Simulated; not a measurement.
**The substitutional impurity Cd_Zn in ZnO (P6_3mc) at charge +1**

Wanted: the geometry of Cd_Zn at charge +1 in ZnO (P6_3mc), and the states that it brings. We take a cell of 72 host atoms with 1 Zn taken out and 1 Cd put in.

Main program and level: unnamed code; plane-wave PAW DFT, r2SCAN; relaxation and single points of a defect supercell at fixed charge in a uniform background.

## 1. The starting structure

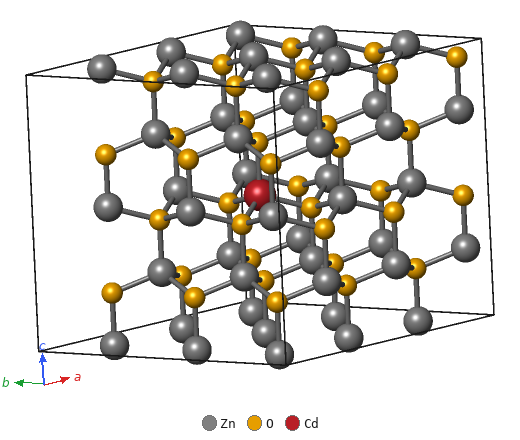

The starting structure, seen from a free direction (zinc grey, oxygen orange, cadmium red). Some periodic images of atoms are drawn too.

The cell holds 72 atoms: 35 Zn, 36 O and 1 Cd. Its edges and angles: a = 9.705 Å, b = 9.705 Å, c = 10.424 Å, α = 90.0°, β = 90.0°, γ = 120.0°. It derives from ZnO (space group P6_3mc). Nearest the centre at fractional (0.444, 0.556, 0.500): Cd38 at 0.00 Å, O11 at 1.97 Å, O43 at 1.97 Å, O35 at 1.97 Å, O40 at 1.98 Å, Zn9 at 3.21 Å, Zn41 at 3.21 Å, Zn13 at 3.21 Å. The cell carries charge +1.

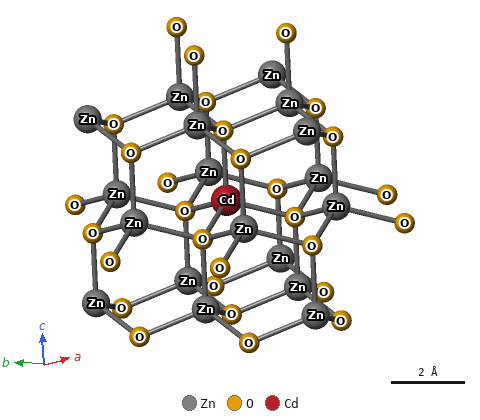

The atoms within 5 Å of the centre.

The host's dielectric constants go in as inputs: (5.30, 5.30, 5.34) for the electrons alone, (10.07, 10.07, 10.93) with the ions, from a response run on this crystal (DFPT, PBEsol) at that run's own cell.

The cell's shortest repeat is 9.7 Å.

The total moment is held at 1 μB.

## 2. Geometry, r2SCAN

Each atom starts 0.05 Å or so off its site in a random direction: a symmetric start keeps its symmetry, and would miss off-centre moves and Jahn–Teller distortions. Forces are taken at one point at (¼, ¼, ¼). The cell holds 1 electron fewer than the neutral one, with a uniform background that keeps it neutral on the whole. The electron count is odd, so at least one spin is unpaired; this run locks the moment at 1 μB.

Input file qp1_M1.relax/input.yaml:

```yaml
crystal:
  lattice:
    - [9.70468648, 0.0, 0.0]
    - [-4.85234324, 8.40450503, 0.0]
    - [0.0, 0.0, 10.424417]
  atoms:
    - { symbol: Zn, position: [0.22222222, 0.11111111, 0.25020876] }
    - { symbol: Zn, position: [0.11111111, 0.22222222, 0.00020876] }
    - { symbol: O, position: [0.22222222, 0.11111111, 0.43994624] }
    - { symbol: O, position: [0.11111111, 0.22222222, 0.18994624] }
    - { symbol: Zn, position: [0.22222222, 0.11111111, 0.75020876] }
    - { symbol: Zn, position: [0.11111111, 0.22222222, 0.50020876] }
    - { symbol: O, position: [0.22222222, 0.11111111, 0.93994624] }
    - { symbol: O, position: [0.11111111, 0.22222222, 0.68994624] }
    - { symbol: Zn, position: [0.22222222, 0.44444444, 0.25020876] }
    - { symbol: Zn, position: [0.11111111, 0.55555556, 0.00020876] }
    - { symbol: O, position: [0.22222222, 0.44444444, 0.43994624] }
    - { symbol: O, position: [0.11111111, 0.55555556, 0.18994624] }
    - { symbol: Zn, position: [0.22222222, 0.44444444, 0.75020876] }
    - { symbol: Zn, position: [0.11111111, 0.55555556, 0.50020876] }
    - { symbol: O, position: [0.22222222, 0.44444444, 0.93994624] }
    - { symbol: O, position: [0.11111111, 0.55555556, 0.68994624] }
    - { symbol: Zn, position: [0.22222222, 0.77777778, 0.25020876] }
    - { symbol: Zn, position: [0.11111111, 0.88888889, 0.00020876] }
    - { symbol: O, position: [0.22222222, 0.77777778, 0.43994624] }
    - { symbol: O, position: [0.11111111, 0.88888889, 0.18994624] }
    - { symbol: Zn, position: [0.22222222, 0.77777778, 0.75020876] }
    - { symbol: Zn, position: [0.11111111, 0.88888889, 0.50020876] }
    - { symbol: O, position: [0.22222222, 0.77777778, 0.93994624] }
    - { symbol: O, position: [0.11111111, 0.88888889, 0.68994624] }
    - { symbol: Zn, position: [0.55555556, 0.11111111, 0.25020876] }
    - { symbol: Zn, position: [0.44444444, 0.22222222, 0.00020876] }
    - { symbol: O, position: [0.55555556, 0.11111111, 0.43994624] }
    - { symbol: O, position: [0.44444444, 0.22222222, 0.18994624] }
    - { symbol: Zn, position: [0.55555556, 0.11111111, 0.75020876] }
    - { symbol: Zn, position: [0.44444444, 0.22222222, 0.50020876] }
    - { symbol: O, position: [0.55555556, 0.11111111, 0.93994624] }
    - { symbol: O, position: [0.44444444, 0.22222222, 0.68994624] }
    - { symbol: Zn, position: [0.55555556, 0.44444444, 0.25020876] }
    - { symbol: Zn, position: [0.44444444, 0.55555556, 0.00020876] }
    - { symbol: O, position: [0.55555556, 0.44444444, 0.43994624] }
    - { symbol: O, position: [0.44444444, 0.55555556, 0.18994624] }
    - { symbol: Zn, position: [0.55555556, 0.44444444, 0.75020876] }
    - { symbol: Cd, position: [0.44444444, 0.55555556, 0.50020876] }
    - { symbol: O, position: [0.55555556, 0.44444444, 0.93994624] }
    - { symbol: O, position: [0.44444444, 0.55555556, 0.68994624] }
    - { symbol: Zn, position: [0.55555556, 0.77777778, 0.25020876] }
    - { symbol: Zn, position: [0.44444444, 0.88888889, 0.00020876] }
    - { symbol: O, position: [0.55555556, 0.77777778, 0.43994624] }
    - { symbol: O, position: [0.44444444, 0.88888889, 0.18994624] }
    - { symbol: Zn, position: [0.55555556, 0.77777778, 0.75020876] }
    - { symbol: Zn, position: [0.44444444, 0.88888889, 0.50020876] }
    - { symbol: O, position: [0.55555556, 0.77777778, 0.93994624] }
    - { symbol: O, position: [0.44444444, 0.88888889, 0.68994624] }
    - { symbol: Zn, position: [0.88888889, 0.11111111, 0.25020876] }
    - { symbol: Zn, position: [0.77777778, 0.22222222, 0.00020876] }
    - { symbol: O, position: [0.88888889, 0.11111111, 0.43994624] }
    - { symbol: O, position: [0.77777778, 0.22222222, 0.18994624] }
    - { symbol: Zn, position: [0.88888889, 0.11111111, 0.75020876] }
    - { symbol: Zn, position: [0.77777778, 0.22222222, 0.50020876] }
    - { symbol: O, position: [0.88888889, 0.11111111, 0.93994624] }
    - { symbol: O, position: [0.77777778, 0.22222222, 0.68994624] }
    - { symbol: Zn, position: [0.88888889, 0.44444444, 0.25020876] }
    - { symbol: Zn, position: [0.77777778, 0.55555556, 0.00020876] }
    - { symbol: O, position: [0.88888889, 0.44444444, 0.43994624] }
    - { symbol: O, position: [0.77777778, 0.55555556, 0.18994624] }
    - { symbol: Zn, position: [0.88888889, 0.44444444, 0.75020876] }
    - { symbol: Zn, position: [0.77777778, 0.55555556, 0.50020876] }
    - { symbol: O, position: [0.88888889, 0.44444444, 0.93994624] }
    - { symbol: O, position: [0.77777778, 0.55555556, 0.68994624] }
    - { symbol: Zn, position: [0.88888889, 0.77777778, 0.25020876] }
    - { symbol: Zn, position: [0.77777778, 0.88888889, 0.00020876] }
    - { symbol: O, position: [0.88888889, 0.77777778, 0.43994624] }
    - { symbol: O, position: [0.77777778, 0.88888889, 0.18994624] }
    - { symbol: Zn, position: [0.88888889, 0.77777778, 0.75020876] }
    - { symbol: Zn, position: [0.77777778, 0.88888889, 0.50020876] }
    - { symbol: O, position: [0.88888889, 0.77777778, 0.93994624] }
    - { symbol: O, position: [0.77777778, 0.88888889, 0.68994624] }
  host:
    repeats: [3, 3, 2]
    atoms:
      - { symbol: Zn, position: [0.66666667, 0.33333333, 0.50041752] }
      - { symbol: Zn, position: [0.33333333, 0.66666667, 0.00041752] }
      - { symbol: O, position: [0.66666667, 0.33333333, 0.87989248] }
      - { symbol: O, position: [0.33333333, 0.66666667, 0.37989248] }
total_charge: 1
basis:
  ecutwfc: 500
  xc_grid: 2
hamiltonian:
  xc: r2scan
  pseudopotentials: { kind: paw, paw: { folder: soft_1 } }
kpoints:
  mp_grid: { grid: [1, 1, 1], shift: [0.25, 0.25, 0.25] }
magnetization:
  spin_polarized: true
  initial_magnetization: 1
  spin_locking: { lock_magnetization: hard }
scf:
  occupations: { method: fixed }
  max_iter: 100
output:
  forces: true
  charged_corrections:
    epsilon: [5.3, 5.3, 5.34]
    static_epsilon: [10.07, 10.07, 10.93]
    defect_position: [0.444444, 0.555556, 0.500209]
relax:
  f_tol: 0.02
  max_steps: 80
  random_displacement: { amplitude: 0.05, seed: 239 }
checkpoint:
  write: "../qp1_M1.relax.run"
  compress: false
  write_wavefunctions: true
  write_every: 100000
```

Command:

```sh
$ dft run input.yaml --threads 4 --pin off --max-ram 15073MiB --backend cpu --events-out ev --progress --plain --runs-dir out
```

Numbers of over 12 decimals in the logs are rounded to 6 here.

Log:

```text
[... repeated set-up lines and file paths are left out, and long positions are rounded to six places ...]
Warning: This run holds its total moment fixed (magnetization.spin_locking.lock_magnetization: hard) and mixes its density by anderson or broyden (scf.mixing.algorithm, typed or taken by auto). [...]
Engine: dft, aarch64-unknown-linux-gnu
Pseudopotentials: kind: paw
Pseudopotential: Zn, paw, valence charge 12, recommended cutoff 500 eV (meta_gga), soft_1/Zn.paw
Pseudopotential: O, paw, valence charge 6, recommended cutoff 500 eV (meta_gga), soft_1/O.paw
Pseudopotential: Cd, paw, valence charge 20, recommended cutoff 500 eV (meta_gga), soft_1/Cd.paw
Functional definition: r2SCAN
  parameter k0 = 0.174
  parameter k1 = 0.065
  parameter a1 = 4.9479
  exchange = r2scan_x(k0 = k0, k1 = k1, a1 = a1)
  correlation = r2scan_c
Crystal: 72 atoms, lattice volume = 850.248 Å³
Basis set: ecut = 500 eV, 21561 PW (Γ), exchange–correlation on 144×144×160 points (8 copies of the dense FFT grid, shifted against one another)
Bands: 400, of which v1, the nominal top of the filled ones, is band 328 counted from 1 (327 counted from 0)
Symmetry: 1 space group operations
k-points: 1
Non-local potential: Zn, projectors of the file, l = 0: 2, l = 1: 2, l = 2: 3, l = 3: 1
Non-local potential: O, projectors of the file, l = 0: 2, l = 1: 2, l = 2: 1
Non-local potential: Cd, projectors of the file, l = 0: 3, l = 1: 2, l = 2: 2, l = 3: 1
PAW form: soft (Blöchl's): semilocal exchange-correlation on the pseudo side does not see the compensation charge
PAW frozen core: Zn, regenerated for the run's functional (the file was generated under x = pbe(κ = 0.804, μ = 0.219515), c = pbe(β = 0.066725))
PAW frozen core: O, regenerated for the run's functional (the file was generated under x = pbe(κ = 0.804, μ = 0.219515), c = pbe(β = 0.066725))
PAW frozen core: Cd, regenerated for the run's functional (the file was generated under x = pbe(κ = 0.804, μ = 0.219515), c = pbe(β = 0.066725))
PAW one-centre angular grid: Zn, 590 points (default); XC on 160 Gauss nodes
PAW one-centre angular grid: O, 302 points (default); XC on 160 Gauss nodes
PAW one-centre angular grid: Cd, 590 points (default); XC on 160 Gauss nodes
Initial density: superposition of atomic densities (chi_scale 0.1, normalization cell, long waves kept (reshape's long-wave potential 0.17 eV rms))
Starting moments: Σ|m| = 1 μB on 72 of 72 sites
Initial wavefunctions: pseudopotential atomic-orbital guess
Functional: x = r2scan, c = r2scan; τ floored in thin density (d = 2e-4 eV/Å³)
SCF iter   1: F=—  HF=-145185.324951 eV  |F-HF|=—  |Δ(HF+E_count)|=         —  Δρ=6.52e-2 (↑6.36e-2 ↓6.52e-2)  dr2=7.71e1  dr2_τ=3.90e-1  dr2_m=2.95e-2  M=1.000 μB ∫|m|=1.056 μB  β_m=1.20  ethr=3.10e-3  ⟨swp⟩=4.0  Hψ=2920  notcnv=0  defer=136
preconditioner: auto → Resta (q_TF=auto, 2.612 Å⁻¹)  ε∞=5.7  [insulator: Δε(μ)=0.020 eV  Ē_g=14.904 eV  n_scr=242 (ndim 8)  ℏωp=32.4 eV  f_vac=0.000  ε∞_Penn≈5.7]
spin=Collinear: Resta preconditioning applied to the charge; magnetization (m = ρ↑ − ρ↓) channel mixes plain (no charge-response kernel on spin).
SCF iter   2: F=—  HF=-145167.712218 eV  |F-HF|=—  |Δ(HF+E_count)|=    1.76e1  Δρ=3.44e-2 (↑3.44e-2 ↓3.37e-2)  dr2=2.49e1  dr2_τ=1.04e-1  dr2_m=4.52e-3  M=1.000 μB ∫|m|=1.194 μB  β_m=1.20  ethr=3.10e-3  ⟨swp⟩=2.0  Hψ=1535  notcnv=0  defer=139  κ⁻¹=1.0e0(r=1)
SCF iter   3: F=—  HF=-145164.328395 eV  |F-HF|=—  |Δ(HF+E_count)|=    3.38e0  Δρ=9.15e-3 (↑8.92e-3 ↓9.15e-3)  dr2=2.83e0  dr2_τ=1.54e-2  dr2_m=4.68e-3  M=1.000 μB ∫|m|=1.252 μB  β_m=1.20  ethr=3.10e-3  ⟨swp⟩=2.0  Hψ=1457  notcnv=0  defer=139  κ⁻¹=1.6e-2(r=2)
SCF iter   4: F=—  HF=-145163.873943 eV  |F-HF|=—  |Δ(HF+E_count)|=   4.54e-1  Δρ=4.84e-3 (↑4.80e-3 ↓4.84e-3)  dr2=6.17e-1  dr2_τ=8.39e-3  dr2_m=1.98e-3  M=1.000 μB ∫|m|=1.225 μB  β_m=1.20  ethr=4.32e-4  ⟨swp⟩=2.0  Hψ=1262  notcnv=0  defer=140  κ⁻¹=9.1e-3(r=3)
SCF iter   5: F=—  HF=-145164.230657 eV  |F-HF|=—  |Δ(HF+E_count)|=   3.57e-1  Δρ=3.82e-3 (↑3.82e-3 ↓3.79e-3)  dr2=2.16e-1  dr2_τ=2.23e-3  dr2_m=4.65e-4  M=1.000 μB ∫|m|=1.238 μB  β_m=1.20  ethr=9.42e-5  ⟨swp⟩=2.0  Hψ=1445  notcnv=0  defer=141  κ⁻¹=1.7e-3(r=4)
SCF iter   6: F=—  HF=-145164.357938 eV  |F-HF|=—  |Δ(HF+E_count)|=   1.27e-1  Δρ=1.99e-3 (↑1.81e-3 ↓1.99e-3)  dr2=6.64e-2  dr2_τ=4.97e-4  dr2_m=2.38e-4  M=1.000 μB ∫|m|=1.239 μB  β_m=1.20  ethr=3.30e-5  ⟨swp⟩=2.0  Hψ=1327  notcnv=0  defer=141  κ⁻¹=3.7e-4(r=5)
SCF iter   7: F=—  HF=-145164.356636 eV  |F-HF|=—  |Δ(HF+E_count)|=   1.30e-3  Δρ=9.41e-4 (↑9.41e-4 ↓8.24e-4)  dr2=1.44e-2  dr2_τ=1.12e-4  dr2_m=2.76e-4  M=1.000 μB ∫|m|=1.239 μB  β_m=1.20  ethr=1.01e-5  ⟨swp⟩=3.0  Hψ=1283  notcnv=0  defer=141  κ⁻¹=1.5e-4(r=6)
SCF iter   8: F=—  HF=-145164.343176 eV  |F-HF|=—  |Δ(HF+E_count)|=   1.35e-2  Δρ=3.66e-4 (↑3.56e-4 ↓3.66e-4)  dr2=2.29e-3  dr2_τ=3.05e-5  dr2_m=1.95e-5  M=1.000 μB ∫|m|=1.239 μB  β_m=1.20  ethr=2.21e-6  ⟨swp⟩=2.0  Hψ=1397  notcnv=0  defer=141  κ⁻¹=4.6e-5(r=7)
SCF iter   9: F=—  HF=-145164.346344 eV  |F-HF|=—  |Δ(HF+E_count)|=   3.17e-3  Δρ=3.10e-4 (↑3.03e-4 ↓3.10e-4)  dr2=9.59e-4  dr2_τ=7.90e-6  dr2_m=4.39e-6  M=1.000 μB ∫|m|=1.239 μB  β_m=1.20  ethr=3.50e-7  ⟨swp⟩=2.0  Hψ=1327  notcnv=0  defer=141  κ⁻¹=6.8e-6(r=8)
[...]
relax step   5: F+E_penalty+E_count = -145166.44528095 eV  Δ(F+E_penalty+E_count) = -1.047e-7 eV  max|allowed force component| = 1.541e-2 eV/Å  Δτ_max = 0.0000 Å  (3 SCF iters, accepted)
NSCF: frozen V_eff on 1 k-points
the band table was solved once a step of the walk had ended and its energy, with any forces and stress, was formed, with the checks that follow a solve (3103 applications of the Hamiltonian). They found nothing against the state; [...]
iter 1 solved again at ethr=3.67e-12 eV; its pass at ethr=3.10e-3 eV (dr2=2.41e-8 eV) is discarded
SCF iter   1: F=—  HF=-145166.445281 eV  |F-HF|=—  |Δ(HF+E_count)|=         —  Δρ=7.62e-7 (↑6.93e-7 ↓7.62e-7)  dr2=2.39e-8  dr2_τ=2.52e-10  dr2_m=3.32e-10  M=1.000 μB ∫|m|=1.247 μB  β_m=1.20  ethr=3.67e-12  ⟨swp⟩=3.0  Hψ=2870  notcnv=0
SCF iter   2: F=-145166.445281 eV  HF=-145166.445281 eV  |F-HF|=1.46e-10  |Δ(HF+E_count)|=   2.36e-9  Δρ=5.51e-7 (↑5.51e-7 ↓5.34e-7)  dr2=1.59e-8  dr2_τ=6.24e-11  dr2_m=1.66e-11  M=1.000 μB ∫|m|=1.247 μB  ethr=3.65e-12  ⟨swp⟩=2.0  Hψ=1463  notcnv=0
SCF 6 converged in 2 iterations: F = -145166.445281 eV  dr2 = 1.59e-8
NSCF: frozen V_eff on 1 k-points
the band table was solved once a step of the walk had ended and its energy, with any forces and stress, was formed, with the checks that follow a solve (2254 applications of the Hamiltonian). They found nothing against the state; [...]
SCF converged after 2 iterations
Stability not checked: this state was not tested for a lower state beside it, because the mixer in use, unlike msr1, does not test its closes by its own steps (another_mixer; see scf.mixing.algorithm and scf.lower_state_search)
Magnetization: 1.0000 μB (328.0000 up, 327.0000 down)
Absolute magnetization: 1.2508 μB (∫|ρ↑−ρ↓|, with the PAW one-centre terms)
Spin contamination: 0.0008 ħ² per cell (⟨S²⟩ above its minimum at these occupations)
Per-site moments (μB) at R_I (Å): [(0.00796613, 0.810109), (0.00723182, 0.811016), (0.021711, 0.811588), [... 69 left out ...]
Free energy (F): -145166.445281 eV
Harris-Foulkes:  -145166.445281 eV  (|F-HF|=1.46e-10)
Internal energy: -145166.445281 eV  (E = F + TS)
E sigma→0 (E₀):  -145166.445281 eV
Fermi energy:    6.843813 (↑ 6.843813, ↓ 6.826364) eV
--- Per-component energies (eV) ---
  E_band       = 413.997789
  E_kinetic    = 11623.670827
  E_local      = -81196.105409  (includes V_loc(G=0)·N_el)
  E_nonlocal   = 31089.746958
  E_hartree    = 30894.899676
  E_xc         = -5117.209210
  E_vxc        = -5641.986294  (∫ρ·V_xc dr)
  E_paw        = -77197.589259  (= ΣΔE_a)
  E_vpaw       = -17585.842556  (= ΣTr[D̂ρ^β])
  E_aug_tail   = 0.011575  (compensation charges beyond the density's cutoff)
  E_vtau       = 334.705180  (kinetic-family band-sum trace: ∫τ·v_τ [+ j·A + Jᵃ·Aᵃ] dr)
  E_ewald      = -55255.764204
  E_core_change = -8.106236  (= ΣΔE_core)
  E_smearing   = -0.000000  (= −TS)
  E_closure    = 0.000000  (closes the sum)
  E_deformation_potential = 14.325880  (in the stress; not in F)
  Σ components = -145166.445281   (vs F -145166.445281, Δ=0.00e0)
--- Forces (eV/Å), atoms counted from 1 ---
  atom   1  Zn    -0.00295795     0.00266895     0.00320619
  atom   2  Zn     0.00020742    -0.00042228    -0.00104180
  [... 6 atoms left out ...]
  atom   9  Zn     0.00121814    -0.00143676     0.00468374
  [... 1 atom left out ...]
  atom  11  O     -0.00631700    -0.00057779    -0.00417279
  [... 1 atom left out ...]
  atom  13  Zn    -0.00373227    -0.00499018    -0.00251722
  [... 19 atoms left out ...]
  atom  33  Zn    -0.00975112     0.00096344     0.00298818
  [... 1 atom left out ...]
  atom  35  O      0.00447035    -0.00106846    -0.00084289
  [... 2 atoms left out ...]
  atom  38  Cd    -0.01197974     0.00529105     0.01586562
  [... 1 atom left out ...]
  atom  40  O      0.00145957    -0.00217712    -0.01148143
  atom  41  Zn    -0.00283759    -0.00248987     0.00422630
  [... 1 atom left out ...]
  atom  43  O      0.00042057     0.01432539    -0.00250487
  [... 1 atom left out ...]
  atom  45  Zn     0.00206703     0.00225839    -0.00059757
  [... 27 atoms left out ...]
  max |Σ_I F_I| component: 3.34e-2 eV/Å
--- Charged-cell corrections in eV (Makov–Payne, q = +1.000 e, ε = [10.070, 10.070, 10.930]) ---
  F (periodic)     = -145166.445281  (uncorrected; the corrections below are reported, never added to it)
  E_corr1          = +0.209311  (monopole, q²α_M/2ε̄L, of the cell on which ε is isotropic)
  F Makov-Payne    = -145166.235970  (F + E_corr1; no measured alignment; for a localised charge, not one spread in a band: unchecked)
  no potential alignment in this run, which stands beside a crystal: run the host's input off dft write-host-input, and read the two finished runs by dft place-levels (neither reads a slab, a wire or a sheet, whose cell leaves a vacuum)
--- Band table (eV) ---
  k-point 0 ↑: bands = ["-96.0506", "-56.2406", "-56.2354", "-56.2247", [... 392 left out ...] "17.9856", "17.9955", "18.0438", "18.0777"]
  k-point 0 ↓: bands = ["-96.0436", "-56.2302", "-56.2285", "-56.2213", [... 392 left out ...] "17.9867", "17.9969", "18.0459", "18.0806"]
--- Relaxed structure (5 steps of the walk, 5 accepted, 0 SCFs on fresh bases) ---
  F+E_penalty+E_count = -145166.44528095 eV   max|allowed force component| = 1.541e-2 eV/Å
  atoms:
    - { symbol: Zn, position: [0.221457, 0.111038, 0.250263] }
    - { symbol: Zn, position: [0.109499, 0.220538, -0.000257] }
    [... 6 atoms left out ...]
    - { symbol: Zn, position: [0.218347, 0.442929, 0.245119] }
    [... 1 atom left out ...]
    - { symbol: O, position: [0.201344, 0.434403, 0.433092] }
    [... 1 atom left out ...]
    - { symbol: Zn, position: [0.218343, 0.442969, 0.755014] }
    [... 19 atoms left out ...]
    - { symbol: Zn, position: [0.556828, 0.442950, 0.244915] }
    [... 1 atom left out ...]
    - { symbol: O, position: [0.564995, 0.434658, 0.432955] }
    [... 2 atoms left out ...]
    - { symbol: Cd, position: [0.443696, 0.555683, 0.500226] }
    [... 1 atom left out ...]
    - { symbol: O, position: [0.444095, 0.555942, 0.708877] }
    - { symbol: Zn, position: [0.556760, 0.781378, 0.245153] }
    [... 1 atom left out ...]
    - { symbol: O, position: [0.565067, 0.798113, 0.433157] }
    [... 1 atom left out ...]
    - { symbol: Zn, position: [0.556877, 0.781602, 0.755020] }
    [... 27 atoms left out ...]
```

Run time: 7.6 min. Hardware: 4 threads of Arm Neoverse V1, shared host; peak memory 5.1 GiB.

[end of part 1 of 2]

[Logs are printed without paths, hosts, clocks, repeated set-up lines and the standing remarks that a program may print on its own settings, such as how far it seeks lower states.]

[Hosts, paths, dates, database ids (printed as entryN), source tags and the programs' standing remarks are cut or masked in the printed files.]

[A defect's name tells the site on which it was built; relaxed atoms can leave that site.]

[For some hosts the program warned that the k-mesh of the response run may be too coarse for force constants and the static dielectric constant; such warnings are not shown here.]
